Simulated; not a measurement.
# AlFH4OSSi: single points with varied inputs, part 2 of 2

Gaussian basis; the settings change from run to run. Earlier steps stand in the parts before.

## Step 7: B3LYP/def2-TZVPD

Options: charge -1, multiplicity 2, a grid of angular degree 11, D3(BJ) dispersion, high accuracy, the search for lower states set to light.

Input file in.yaml:

```yaml
crystal:
  periodic: [false, false, false]
  atoms:
    - {symbol: F, position_ang: [1.013409, -2.603912, -0.865871]}
    - {symbol: Al, position_ang: [1.117844, -1.156717, -0.100973]}
    - {symbol: S, position_ang: [2.963225, -0.703123, 0.924072]}
    - {symbol: O, position_ang: [-0.163433, -0.092171, -0.126786]}
    - {symbol: Si, position_ang: [-1.521811, 0.795173, -0.262020]}
    - {symbol: H, position_ang: [2.499246, 0.495546, 1.320141]}
    - {symbol: H, position_ang: [-1.634517, 1.336987, -1.640978]}
    - {symbol: H, position_ang: [-2.711901, -0.043786, 0.033851]}
    - {symbol: H, position_ang: [-1.473562, 1.925806, 0.701465]}
basis:
  gaussian: {orbitals: def2-TZVPD, final_grid: {core_spheres: 5, valence_spheres: 4, degree: 11}}
total_charge: -1
magnetization: {spin_polarized: true, initial_magnetization: 1}
hamiltonian: {xc: {name: B3LYP}, dispersion: d3bj}
accuracy: high
scf: {lower_state_search: light}
output: {forces: true}
```

On the command line:

```bash
$ dft run in.yaml --threads 4 --pin off --events-out ev --progress --plain --max-ram 10444MiB
```

Output, cut to the lines that bear on the results:

```text
Functional definition: B3LYP
  name "B3LYP"
  cite "Stephens, Devlin, Chabalowski & Frisch, J. Phys. Chem. 98, 11623 (1994) doi:10.1021/j100096a001"
  cite "Becke, Phys. Rev. A 38, 3098 (1988) doi:10.1103/PhysRevA.38.3098"
  cite "Lee, Yang & Parr, Phys. Rev. B 37, 785 (1988) doi:10.1103/PhysRevB.37.785"
  cite "Vosko, Wilk & Nusair, Can. J. Phys. 58, 1200 (1980) doi:10.1139/p80-159"
[...]
4028 factors; integrals over basis functions are off by at most 4.6e-9 eV
[...]
mean field -30150.00972232 eV, -1107.9924208848 hartree, gradient 4.8e-8 eV, S^2 0.750905; 4 other end points of the search recorded, 0 dependent functions left out
[...]
reference -30150.00977284 eV, -1107.9924227412 hartree; 33, 32 occupied and 215, 216 virtual orbitals, 4028 factors
Total energy: -30150.35713957 eV, -1108.0051882333 hartree
Atom 0 at     1.013409    -2.603912    -0.865871 Å, force    -0.029704    -0.863978    -0.441374 eV/Å
Atom 1 at     1.117844    -1.156717    -0.100973 Å, force    -0.141737    -0.002373    -0.053226 eV/Å
Atom 2 at     2.963225    -0.703123     0.924072 Å, force     0.843123     0.129470     0.419071 eV/Å
Atom 3 at    -0.163433    -0.092171    -0.126786 Å, force    -0.805057     0.716759    -0.006055 eV/Å
Atom 4 at    -1.521811     0.795173    -0.262020 Å, force     0.511690    -0.331323     0.055082 eV/Å
Atom 5 at     2.499246     0.495546     1.320141 Å, force    -0.002353     0.114046     0.056106 eV/Å
Atom 6 at    -1.634517     1.336987    -1.640978 Å, force    -0.112185     0.063317     0.004856 eV/Å
Atom 7 at    -2.711901    -0.043786     0.033851 Å, force    -0.119741     0.089841    -0.022442 eV/Å
Atom 8 at    -1.473562     1.925806     0.701465 Å, force    -0.144036     0.084241    -0.012018 eV/Å
Dipole moment:    -0.567355     0.313206    -0.098727 e Å
```

Run time: 30 s. Hardware: 4 threads of Arm Neoverse V1, shared host; peak memory 2 GiB.

Largest force 1.078 eV/Å, ⟨S²⟩ 0.751.

## Step 8: B97/x2c-TZVPPall

Edit in.yaml of step 7 so:

```diff
@@ -13,8 +13,4 @@
 basis:
-  gaussian: {orbitals: def2-TZVPD, final_grid: {core_spheres: 5, valence_spheres: 4, degree: 11}}
-total_charge: -1
-magnetization: {spin_polarized: true, initial_magnetization: 1}
-hamiltonian: {xc: {name: B3LYP}, dispersion: d3bj}
-accuracy: high
-scf: {lower_state_search: light}
+  gaussian: {orbitals: x2c-TZVPPall}
+hamiltonian: {xc: {name: B97}}
 output: {forces: true}
```

The command is unchanged.

Output, cut to the lines that bear on the results:

```text
Functional definition: B97
  name "B97"
  cite "Becke, J. Chem. Phys. 107, 8554 (1997) doi:10.1063/1.475007"
[...]
      + integral(e_c_pw_opposite_spin*poly(b97_u_opposite, cos0, cos1, cos2))
1435 factors; their error is unknown
[...]
mean field -30205.00065847 eV, -1110.0133005138 hartree, gradient 3.1e-5 eV, S^2 0.000000; 0 other end points of the search recorded, 0 dependent functions left out
[...]
reference -30205.00068999 eV, -1110.0133016723 hartree; 32, 32 occupied and 212, 212 virtual orbitals, 1435 factors
Total energy: -30205.00068999 eV, -1110.0133016723 hartree
Relativity: scalar
Atom 0 at     1.013409    -2.603912    -0.865871 Å, force    -0.013136    -0.206949    -0.108947 eV/Å
Atom 1 at     1.117844    -1.156717    -0.100973 Å, force     0.016927     0.034728     0.024372 eV/Å
Atom 2 at     2.963225    -0.703123     0.924072 Å, force     0.171898    -0.000152     0.074156 eV/Å
Atom 3 at    -0.163433    -0.092171    -0.126786 Å, force    -0.006237     0.019485     0.005952 eV/Å
Atom 4 at    -1.521811     0.795173    -0.262020 Å, force    -0.171441     0.111725    -0.017236 eV/Å
Atom 5 at     2.499246     0.495546     1.320141 Å, force     0.002934     0.041288     0.022189 eV/Å
Atom 6 at    -1.634517     1.336987    -1.640978 Å, force    -0.007140    -0.006599     0.030379 eV/Å
Atom 7 at    -2.711901    -0.043786     0.033851 Å, force     0.017210     0.025777    -0.007714 eV/Å
Atom 8 at    -1.473562     1.925806     0.701465 Å, force    -0.011015    -0.019302    -0.023150 eV/Å
Dipole moment:    -0.078312     0.308521     0.120084 e Å
```

Wall time 8 s (4 threads of Arm Neoverse V1, shared host); peak memory 0.77 GiB.

Largest force 0.234 eV/Å, dipole 1.63 D.

## Step 9: r2SCANh/def2-TZVP

Options: density fitting with cc-pVTZ-jkfit, relativity set to none.

Edit in.yaml of step 8 so:

```diff
@@ -13,4 +13,4 @@
 basis:
-  gaussian: {orbitals: x2c-TZVPPall}
-hamiltonian: {xc: {name: B97}}
+  gaussian: {orbitals: def2-TZVP, fitting: {mean_field: cc-pVTZ-jkfit}}
+hamiltonian: {xc: {name: r2SCANh}, pseudopotentials: {relativity: none}}
 output: {forces: true}
```

The command is unchanged.

Output, cut to the lines that bear on the results:

```text
Functional definition: r2SCANh
  name "r2SCANh"
  cite "Bursch, Neugebauer, Ehlert & Grimme, J. Chem. Phys. 156, 134105 (2022) doi:10.1063/5.0086040"
  cite "Furness, Kaplan, Ning, Perdew & Sun, J. Phys. Chem. Lett. 11, 8208 (2020) doi:10.1021/acs.jpclett.0c02405"
  cite "Furness, Kaplan, Ning, Perdew & Sun, J. Phys. Chem. Lett. 11, 9248 (2020) doi:10.1021/acs.jpclett.0c03077"
  parent r2scan
[...]
641 factors; integrals over basis functions are off by at most 8.4e-1 eV
[...]
mean field -30143.44405633 eV, -1107.7511371099 hartree, gradient 3.7e-5 eV, S^2 0.000000; 0 other end points of the search recorded, 0 dependent functions left out
[...]
reference -30143.44406993 eV, -1107.7511376095 hartree; 32, 32 occupied and 165, 165 virtual orbitals, 641 factors
Total energy: -30143.44406993 eV, -1107.7511376095 hartree
Atom 0 at     1.013409    -2.603912    -0.865871 Å, force     0.005050     0.074017     0.038761 eV/Å
Atom 1 at     1.117844    -1.156717    -0.100973 Å, force    -0.014284    -0.034780    -0.023477 eV/Å
Atom 2 at     2.963225    -0.703123     0.924072 Å, force    -0.025321     0.031195     0.004349 eV/Å
Atom 3 at    -0.163433    -0.092171    -0.126786 Å, force    -0.041439     0.013258    -0.011135 eV/Å
Atom 4 at    -1.521811     0.795173    -0.262020 Å, force     0.012147    -0.007889     0.000907 eV/Å
Atom 5 at     2.499246     0.495546     1.320141 Å, force     0.014472    -0.043107    -0.014835 eV/Å
Atom 6 at    -1.634517     1.336987    -1.640978 Å, force     0.002714    -0.023893     0.064410 eV/Å
Atom 7 at    -2.711901    -0.043786     0.033851 Å, force     0.052623     0.041207    -0.013787 eV/Å
Atom 8 at    -1.473562     1.925806     0.701465 Å, force    -0.005963    -0.050008    -0.045193 eV/Å
Dipole moment:    -0.095979     0.316329     0.116217 e Å
```

Wall time 4.2 s (4 threads of Arm Neoverse V1, shared host).

Largest force 0.084 eV/Å, dipole 1.68 D.

## Step 10: PBE0-DH/cc-pVTZ

Options: density fitting with cc-pVTZ-jkfit, a point charge of -1.00 e beside it, relativity set to scalar.

Edit in.yaml of step 9 so:

```diff
@@ -13,4 +13,4 @@
 basis:
-  gaussian: {orbitals: def2-TZVP, fitting: {mean_field: cc-pVTZ-jkfit}}
-hamiltonian: {xc: {name: r2SCANh}, pseudopotentials: {relativity: none}}
+  gaussian: {orbitals: cc-pVTZ, fitting: {mean_field: cc-pVTZ-jkfit}, point_charges: [{charge: -1.00, position_ang: [6.011, 0.342, 0.363]}]}
+hamiltonian: {xc: {name: PBE0-DH}, pseudopotentials: {relativity: scalar}}
 output: {forces: true}
```

Launched as before.

Output, cut to the lines that bear on the results:

```text
Functional definition: PBE0-DH
  name "PBE0-DH"
  cite "Brémond & Adamo, J. Chem. Phys. 135, 024106 (2011) doi:10.1063/1.3604569"
  cite "Perdew, Burke & Ernzerhof, Phys. Rev. Lett. 77, 3865 (1996) doi:10.1103/PhysRevLett.77.3865"
[...]
641 factors; integrals over basis functions are off by at most 8.4e-1 eV
[...]
mean field -30182.77686770 eV, -1109.1965912671 hartree, gradient 6.3e-6 eV, S^2 0.000000; 0 other end points of the search recorded, 0 dependent functions left out
17 core orbitals not correlated: weight in the atoms' cores, before any rotation towards them, 1.000 or more for the frozen orbitals, at most 0.000 for the correlated occupied ones
reference -30182.77689269 eV, -1109.1965921855 hartree; 15, 15 occupied and 186, 186 virtual orbitals, 641 factors
second order -28.52232885 eV of doubles, -0.00000000 eV of singles
[...]
Total energy: -30186.34218380 eV, -1109.3276142171 hartree
Relativity: scalar
Atom 0 at     1.013409    -2.603912    -0.865871 Å, force    -0.267230    -0.336686    -0.260498 eV/Å
Atom 1 at     1.117844    -1.156717    -0.100973 Å, force     1.135356     0.249840     0.624018 eV/Å
Atom 2 at     2.963225    -0.703123     0.924072 Å, force    -0.212522    -0.018845    -0.181215 eV/Å
Atom 3 at    -0.163433    -0.092171    -0.126786 Å, force    -0.929514     0.418190    -0.173162 eV/Å
Atom 4 at    -1.521811     0.795173    -0.262020 Å, force     0.535952    -0.240002     0.047399 eV/Å
Atom 5 at     2.499246     0.495546     1.320141 Å, force     0.097247    -0.118520    -0.095872 eV/Å
Atom 6 at    -1.634517     1.336987    -1.640978 Å, force    -0.077892     0.007481     0.050076 eV/Å
Atom 7 at    -2.711901    -0.043786     0.033851 Å, force    -0.033709     0.059749    -0.019062 eV/Å
Atom 8 at    -1.473562     1.925806     0.701465 Å, force    -0.080555    -0.026172    -0.053802 eV/Å
Dipole moment:     0.383908     0.394353     0.148195 e Å
```

Run time: 9 s. Hardware: 4 threads of Arm Neoverse V1, shared host; peak memory 0.59 GiB.

Largest force 1.319 eV/Å, dipole 2.74 D.

## Step 11: All runs side by side

```tsv
level	charge	multiplicity	geometry	functions	energy (eV)	time
wB97/def2-mTZVP	0	1	scaled	121	-30142.990	3.7 s
wB97X-V/def2-mTZVP	0	1	shaken	121	-30141.213	35 s
HSE06/def2-SVPD	0	1	shaken	153	-30114.581	2.4 s
CAM-B3LYP/pcseg-2	0	3	relaxed	218	-30142.331	27 s
PBE0-DH/6-31G	0	1	shaken	65	-30120.059	6.5 s
B3LYP/def2-TZVPD	-1	2	relaxed	248	-30150.357	30 s
B97/x2c-TZVPPall	0	1	relaxed	244	-30205.001	8 s
r2SCANh/def2-TZVP	0	1	relaxed	197	-30143.444	4.2 s
PBE0-DH/cc-pVTZ	0	1	relaxed, point charge	218	-30186.342	9 s
```

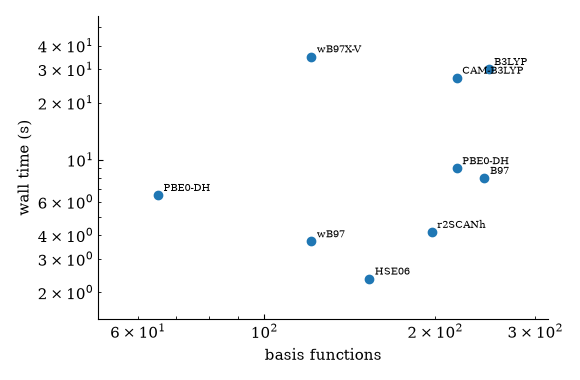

Wall time against the number of basis functions (shared host).

## Step 12: Results

What follows sums up all 2 parts.

```
                                         quantity                     value
                                             runs                         9
                                         quickest    HSE06/def2-SVPD, 2.4 s
                                          slowest  wB97X-V/def2-mTZVP, 35 s
spread of total energies, same state and geometry                   61.6 eV
                  dipole, same state and geometry            1.63 to 1.68 D
```

wB97X-V/def2-mTZVP took 15 times as long as HSE06/def2-SVPD. The jobs differ in tasks and options as well as level. Total energies at one charge and spin differ by 62 eV between levels, so only differences within one level mean anything. Some of these runs are scalar-relativistic and others not, which shifts the totals of all-electron atoms past neon by eV; core potentials, where a basis has them, take the core out of the total altogether. At the PBE0-D4/def2-TZVP geometry and in the same state, runs without warnings or point charges leave forces up to 0.23 eV/Å (B97/x2c-TZVPPall), against 16.3 eV/Å where the atoms were moved.
